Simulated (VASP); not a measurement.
# Er with PBE + D3(BJ) + U: from relaxation to properties, part 5 of 5

What structure does Er take at this level, and what are its properties? The start is a cell from a database of measured crystal structures.

VASP 6.6.1, plane waves and PAW; the level of theory is named at each step.

Still holding for the runs below: The k-mesh is coarse for a metal. DFT+U on an f shell has many metastable occupations, and no search among them was made.

So far. Step 3 (Magnetic order: antiferromagnetic within the cell): The run ends antiferromagnetic with a largest moment of 3.06 μB, and the mesh shows no gap.

### 7. Relaxing cell and atoms (PBE + D3(BJ) + U) (continued)

Level of this step: PBE with D3(BJ), DFT+U (Er f 6 eV), spin-polarised from a ferromagnetic start; plane waves and PAW (Er) (VASP).

OUTCAR, selected parts (step 7):

```text
   NELECT =      44.0000    total number of electrons

 Edisp (eV)   -0.67773

atom =   1  type =  1  l = 3

 onsite density matrix

spin component  1

  0.9952  0.0000  0.0000 -0.0000 -0.0000 -0.0000  0.0000
  0.0000  0.9939  0.0000 -0.0000 -0.0000 -0.0000  0.0000
  0.0000  0.0000  0.9948  0.0000 -0.0000 -0.0000  0.0000
 -0.0000 -0.0000  0.0000  0.9948 -0.0000  0.0000 -0.0000
 -0.0000 -0.0000 -0.0000 -0.0000  0.9948  0.0000  0.0000
 -0.0000 -0.0000 -0.0000  0.0000  0.0000  0.9939  0.0000
  0.0000  0.0000  0.0000 -0.0000  0.0000  0.0000  0.9935

spin component  2

  0.0042 -0.0000  0.0000  0.0000  0.0000  0.0000  0.0000
 -0.0000  0.9921 -0.0000 -0.0000  0.0000  0.0000  0.0000
  0.0000 -0.0000  0.0029  0.0000  0.0000  0.0000  0.0000
  0.0000 -0.0000  0.0000  0.9928 -0.0000  0.0000 -0.0000
  0.0000  0.0000  0.0000 -0.0000  0.0029  0.0000  0.0000
  0.0000  0.0000  0.0000  0.0000  0.0000  0.9921  0.0000
  0.0000  0.0000  0.0000 -0.0000  0.0000  0.0000  0.9921

 occupancies and eigenvectors

  o =  0.0029  v =  0.0000  0.0000  0.0000  0.0000  0.0000  0.0000  0.0000  0.0000 -0.0000 -0.0003 -0.0000  1.0000  0.0000 -0.0000      0.0000  0.0000  0.0000  0.0000  0.0000  0.0000  0.0000  0.0000  0.0000  0.0000  0.0000  0.0000  0.0000  0.0000
  o =  0.0029  v =  0.0000  0.0000  0.0000  0.0000  0.0000  0.0000  0.0000 -0.0000  0.0000  1.0000 -0.0000  0.0003 -0.0000 -0.0000      0.0000  0.0000  0.0000  0.0000  0.0000  0.0000  0.0000  0.0000  0.0000  0.0000  0.0000  0.0000  0.0000  0.0000
  o =  0.0042  v =  0.0000  0.0000  0.0000  0.0000  0.0000  0.0000  0.0000  1.0000  0.0000  0.0000 -0.0000  0.0000 -0.0000 -0.0000      0.0000  0.0000  0.0000  0.0000  0.0000  0.0000  0.0000  0.0000  0.0000  0.0000  0.0000  0.0000  0.0000  0.0000
  o =  0.9921  v =  0.0000  0.0000  0.0000  0.0000  0.0000  0.0000  0.0000  0.0000 -0.0000  0.0000  0.0000  0.0000  0.0000  1.0000      0.0000  0.0000  0.0000  0.0000  0.0000  0.0000  0.0000  0.0000  0.0000  0.0000  0.0000  0.0000  0.0000  0.0000
  o =  0.9921  v =  0.0000  0.0000  0.0000  0.0000  0.0000  0.0000  0.0000  0.0000  0.0105 -0.0000 -0.0000  0.0000  0.9999  0.0000      0.0000  0.0000  0.0000  0.0000  0.0000  0.0000  0.0000  0.0000  0.0000  0.0000  0.0000  0.0000  0.0000  0.0000
  o =  0.9921  v =  0.0000  0.0000  0.0000  0.0000  0.0000  0.0000  0.0000 -0.0000  0.9999 -0.0000  0.0000 -0.0000 -0.0105  0.0000      0.0000  0.0000  0.0000  0.0000  0.0000  0.0000  0.0000  0.0000  0.0000  0.0000  0.0000  0.0000  0.0000  0.0000
  o =  0.9928  v =  0.0000  0.0000  0.0000  0.0000  0.0000  0.0000  0.0000  0.0000 -0.0000 -0.0000  1.0000 -0.0000  0.0000 -0.0000      0.0000  0.0000  0.0000  0.0000  0.0000  0.0000  0.0000  0.0000  0.0000  0.0000  0.0000  0.0000  0.0000  0.0000
  o =  0.9935  v = -0.0000  0.0000 -0.0000  0.0000 -0.0000 -0.0000  1.0000  0.0000  0.0000  0.0000  0.0000  0.0000  0.0000  0.0000      0.0000  0.0000  0.0000  0.0000  0.0000  0.0000  0.0000  0.0000  0.0000  0.0000  0.0000  0.0000  0.0000  0.0000
  o =  0.9939  v =  0.0000 -0.9931 -0.0000  0.0000 -0.0000 -0.1169  0.0000  0.0000  0.0000  0.0000  0.0000  0.0000  0.0000  0.0000      0.0000  0.0000  0.0000  0.0000  0.0000  0.0000  0.0000  0.0000  0.0000  0.0000  0.0000  0.0000  0.0000  0.0000
  o =  0.9939  v = -0.0000  0.1169  0.0000  0.0000  0.0000 -0.9931 -0.0000  0.0000  0.0000  0.0000  0.0000  0.0000  0.0000  0.0000      0.0000  0.0000  0.0000  0.0000  0.0000  0.0000  0.0000  0.0000  0.0000  0.0000  0.0000  0.0000  0.0000  0.0000
  o =  0.9948  v = -0.0000  0.0000 -0.0000  0.0000 -1.0000 -0.0000 -0.0000  0.0000  0.0000  0.0000  0.0000  0.0000  0.0000  0.0000      0.0000  0.0000  0.0000  0.0000  0.0000  0.0000  0.0000  0.0000  0.0000  0.0000  0.0000  0.0000  0.0000  0.0000
  o =  0.9948  v =  0.0000  0.0000 -1.0000  0.0000  0.0000  0.0000 -0.0000  0.0000  0.0000  0.0000  0.0000  0.0000  0.0000  0.0000      0.0000  0.0000  0.0000  0.0000  0.0000  0.0000  0.0000  0.0000  0.0000  0.0000  0.0000  0.0000  0.0000  0.0000
[...]
o =  0.9921  v =  0.0000  0.0000  0.0000  0.0000  0.0000  0.0000  0.0000  0.0000 -0.4513 -0.0000 -0.0000  0.0000  0.8924  0.0000      0.0000  0.0000  0.0000  0.0000  0.0000  0.0000  0.0000  0.0000  0.0000  0.0000  0.0000  0.0000  0.0000  0.0000
  o =  0.9921  v =  0.0000  0.0000  0.0000  0.0000  0.0000  0.0000  0.0000  0.0000  0.8924  0.0000 -0.0000 -0.0000  0.4513 -0.0000      0.0000  0.0000  0.0000  0.0000  0.0000  0.0000  0.0000  0.0000  0.0000  0.0000  0.0000  0.0000  0.0000  0.0000
  o =  0.9928  v =  0.0000  0.0000  0.0000  0.0000  0.0000  0.0000  0.0000 -0.0000  0.0000 -0.0000 -1.0000  0.0000 -0.0000 -0.0000      0.0000  0.0000  0.0000  0.0000  0.0000  0.0000  0.0000  0.0000  0.0000  0.0000  0.0000  0.0000  0.0000  0.0000
  o =  0.9935  v = -0.0000 -0.0000 -0.0000  0.0000 -0.0000  0.0000  1.0000  0.0000  0.0000  0.0000  0.0000  0.0000  0.0000  0.0000      0.0000  0.0000  0.0000  0.0000  0.0000  0.0000  0.0000  0.0000  0.0000  0.0000  0.0000  0.0000  0.0000  0.0000
  o =  0.9939  v = -0.0000  0.9973  0.0000 -0.0000 -0.0000  0.0733  0.0000  0.0000  0.0000  0.0000  0.0000  0.0000  0.0000  0.0000      0.0000  0.0000  0.0000  0.0000  0.0000  0.0000  0.0000  0.0000  0.0000  0.0000  0.0000  0.0000  0.0000  0.0000
  o =  0.9939  v = -0.0000  0.0733  0.0000  0.0000 -0.0000 -0.9973  0.0000  0.0000  0.0000  0.0000  0.0000  0.0000  0.0000  0.0000      0.0000  0.0000  0.0000  0.0000  0.0000  0.0000  0.0000  0.0000  0.0000  0.0000  0.0000  0.0000  0.0000  0.0000
  o =  0.9948  v = -0.0000 -0.0000 -0.0000  0.0000 -1.0000  0.0000 -0.0000  0.0000  0.0000  0.0000  0.0000  0.0000  0.0000  0.0000      0.0000  0.0000  0.0000  0.0000  0.0000  0.0000  0.0000  0.0000  0.0000  0.0000  0.0000  0.0000  0.0000  0.0000
  o =  0.9948  v =  0.0000  0.0000 -1.0000  0.0000  0.0000  0.0000 -0.0000  0.0000  0.0000  0.0000  0.0000  0.0000  0.0000  0.0000      0.0000  0.0000  0.0000  0.0000  0.0000  0.0000  0.0000  0.0000  0.0000  0.0000  0.0000  0.0000  0.0000  0.0000
  o =  0.9948  v = -0.0000  0.0000  0.0000  1.0000  0.0000  0.0000 -0.0000  0.0000  0.0000  0.0000  0.0000  0.0000  0.0000  0.0000      0.0000  0.0000  0.0000  0.0000  0.0000  0.0000  0.0000  0.0000  0.0000  0.0000  0.0000  0.0000  0.0000  0.0000
  o =  0.9952  v =  1.0000  0.0000  0.0000  0.0000 -0.0000 -0.0000  0.0000  0.0000  0.0000  0.0000  0.0000  0.0000  0.0000  0.0000      0.0000  0.0000  0.0000  0.0000  0.0000  0.0000  0.0000  0.0000  0.0000  0.0000  0.0000  0.0000  0.0000  0.0000

 E-fermi :   2.7457

 spin component 1
 k-point     1 :       0.0000    0.0000    0.0000
  band No.  band energies     occupation
    ...
     20      -5.0570      1.00000
     21      -4.8777      1.00000
     22      -4.8739      1.00000
     23      -3.0367      1.00000
     24       0.0859      1.00000
     25       3.3799     -0.00003
     26       4.5738     -0.00000
     27       4.5738     -0.00000
     28       4.6003     -0.00000
     29       5.2474     -0.00000
    ...

 k-point     2 :       0.1429    0.0000    0.0000
  band No.  band energies     occupation
    ...
     20      -5.0518      1.00000
     21      -4.8908      1.00000
     22      -4.8880      1.00000
     23      -2.5464      1.00000
     24       0.5610      1.00000
     25       2.9677     -0.03311
     26       3.6751     -0.00000
     27       4.6836     -0.00000
     28       5.0543     -0.00000
     29       5.2505     -0.00000
    ...

 Edisp (eV)   -0.67793

  Total      -0.00846    -0.00846     0.00905     0.00000    -0.00000     0.00000
  in kB      -0.22669    -0.22669     0.24240     0.00000    -0.00000     0.00000
  external pressure =       -0.07 kB  Pullay stress =        0.00 kB

 POSITION                                       TOTAL-FORCE (eV/Angst)
 -----------------------------------------------------------------------------------
     -0.00000      2.02611      1.40138        -0.000000     -0.000000      0.000000
      1.75466      1.01306      4.20414         0.000000      0.000000      0.000000
 -----------------------------------------------------------------------------------
    total drift:                                0.000000     -0.000000      0.000000

  FREE ENERGIE OF THE ION-ELECTRON SYSTEM (eV)
  ---------------------------------------------------
  free  energy   TOTEN  =        -8.8568638797 eV

  energy  without entropy=       -8.8577092267  energy(sigma->0) =       -8.85714566

 reached required accuracy - stopping structural energy minimisation

 magnetization (x)
# of ion       s       p       d       f       tot
--------------------------------------------------
    1        0.005   0.012   0.166   2.980   3.163
    2        0.005   0.012   0.166   2.980   3.163
--------------------------------------------------
tot          0.010   0.024   0.332   5.961   6.327

[... 8 parts as in an earlier step ...]

[... 14 further parts left out ...]
```

CONTCAR:

```
Er
   1.00000000000000
     3.5093287869683181    0.0000000000000000    0.0000000000000000
    -1.7546643934841590    3.0391678797580379    0.0000000000000000
    -0.0000000000000000    0.0000000000000000    5.6055187565837397
  Er
     2
Direct
     0.3333333332999970    0.6666666667000030    0.2500000000000000
     0.6666666667000030    0.3333333332999970    0.7500000000000000
```

The magnetic state follows from one typed start and may not be the lowest. The run keeps the 24 symmetry operations of its start, so it cannot find a distortion of lower symmetry.

Relaxation path:

```
step  energy less that of the first step (eV)  largest force (eV/Å)  pressure (GPa)  volume (Å³)
   1                                   0.0000                0.0000           -8.37        61.28
   2                                   1.5814                0.0000           84.09        48.15
   3                                  -2.4825                0.0000            0.45        59.37
   4                                  -2.4827                0.0000           -0.03        59.48
   5                                  -2.4828                0.0000            0.90        59.51
   6                                  -2.4822                0.0000           -0.43        60.39
   7                                  -2.4827                0.0000            0.09        60.16
   8                                  -2.4826                0.0000           -0.46        60.24
   9                                  -2.4827                0.0000           -0.46        60.18
  10                                  -2.4853                0.0000           -0.39        59.98
  11                                  -2.4857                0.0000           -0.28        59.70
  12                                  -2.4859                0.0000           -0.09        59.76
  13                                  -2.4859                0.0000            0.08        59.87
  14                                  -2.4859                0.0000           -0.07        59.85
  15                                  -2.4860                0.0000           -0.07        59.80
  16                                  -2.4860                0.0000           -0.01        59.79
```

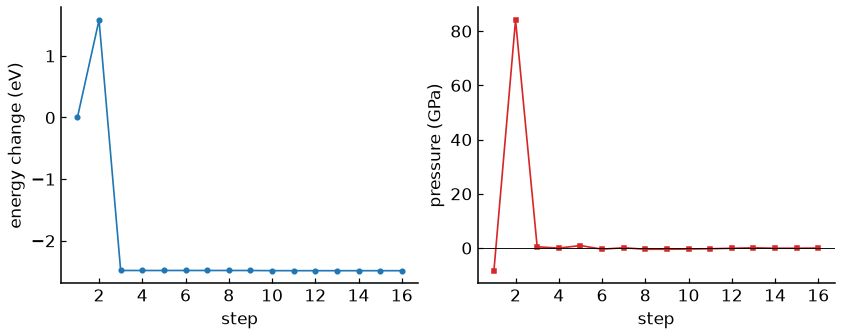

Energy and pressure along the relaxation.

```
conventional cell, symmetrised  before  after  change
                         a (Å)   3.559  3.509  -1.4 %
                         b (Å)   3.559  3.509  -1.4 %
                         c (Å)   5.587  5.606  +0.3 %
              volume (Å³/atom)   30.64  29.89  -2.4 %
```

The relaxed structure:

```xyz
2
Lattice="3.5093 0.0000 0.0000 -1.7547 3.0392 0.0000 0.0000 0.0000 5.6055" Properties=species:S:1:pos:R:3 pbc="T T T"
Er    0.0000    2.0261    1.4014
Er    1.7547    1.0131    4.2041
```

Numbers from this step:

```yaml
bands: 33
free_energy_toten: -8.857 eV
energy_at_zero_smearing: -8.857 eV
fermi_energy: 2.746 eV
pressure: -0.007033 GPa
moment_of_the_cell_from_the_last_line_of_the_log: 7.038 μB
scf_cycles_over_all_ionic_steps: 553
```

Spin moment in the PAW sphere by atom:

```
atom  spin moment in the PAW sphere (μB)
 Er1                                3.16
 Er2                                3.16
```

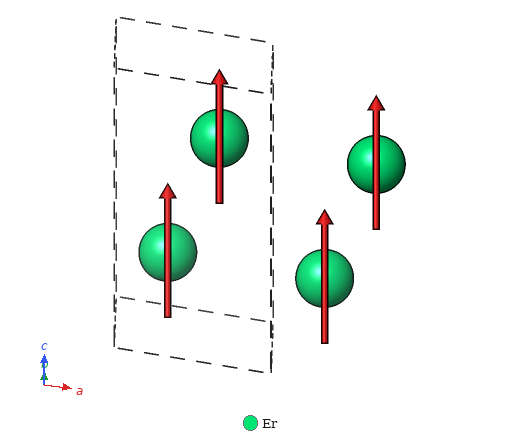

Spin moment in the PAW sphere as arrows, the longest 3.16 μB. Up and down stand for the sign. Arrows give size and sign along the axis of quantisation, drawn up and down the page. 2×1×1 cells are drawn.

It ends with forces that vanish by symmetry and a pressure of -0.01 GPa.

### 8. Results

```yaml
relaxed_volume: 29.89 Å³/atom
relaxed_conventional_cell_a_b_c: 3.509, 3.509, 5.606 Å; angles 90.0, 90.0, 120.0°
space_group_after_relaxing_within_0p02_a: P6_3/mmc (No. 194)
```

With PBE + D3(BJ) + U, Er relaxes to 29.89 Å³/atom in space group P6_3/mmc. Against the listed cell the volume lies -2.4 % (a -1.4 %, c +0.3 %). Not obtained: magnetic order: antiferromagnetic, q = (0, 0, 1/2), because the run did not converge. Not obtained: magnetic order: antiferromagnetic, q = (1/2, 1/2, 1/2), because the run hit its time limit. Not obtained: magnetic order: antiferromagnetic, q = (1/2, 1/2, 0), because the run hit its time limit. Spin-orbit coupling is left out, and with elements this heavy it would split and shift bands near the Fermi level. The k-sampling is coarse for a metal, so the Fermi level, moments, pressures and the shape of the cell carry errors. Only the typed magnetic starts were tried, so the magnetic ground state may differ and with it the other results. No search among competing phases was made. All values are for a static lattice at zero temperature.

Wall times in the study that this comes from, which may hold more runs than are used here (VASP, PBE+U+D3(BJ), spin-polarised, Er, 2 atoms, k-mesh 7×7×4, cutoff 460 eV), all on 4 MPI ranks of Intel Xeon 6975P-C (Granite Rapids), shared host:

| run | wall time |
| --- | --- |
| SCF | 1.7 min |
| cell relaxation | 10 min |

[Lines on the potential files, build, host, timing and source positions are cut from VASP's logs without a mark.]

[Logs are printed without paths, hosts, clocks, repeated set-up lines and the standing remarks that a program may print on its own settings, such as how far it seeks lower states.]

[Hosts, paths, dates, database ids (printed as entryN), source tags and the programs' standing remarks are cut or masked in the printed files.]

[A measured line is paired with the nearest computed mode of its activity, which favours agreement.]

[In band tables of VASP the shares of atoms and orbitals are scaled to a sum of 1 inside the atoms' spheres.]
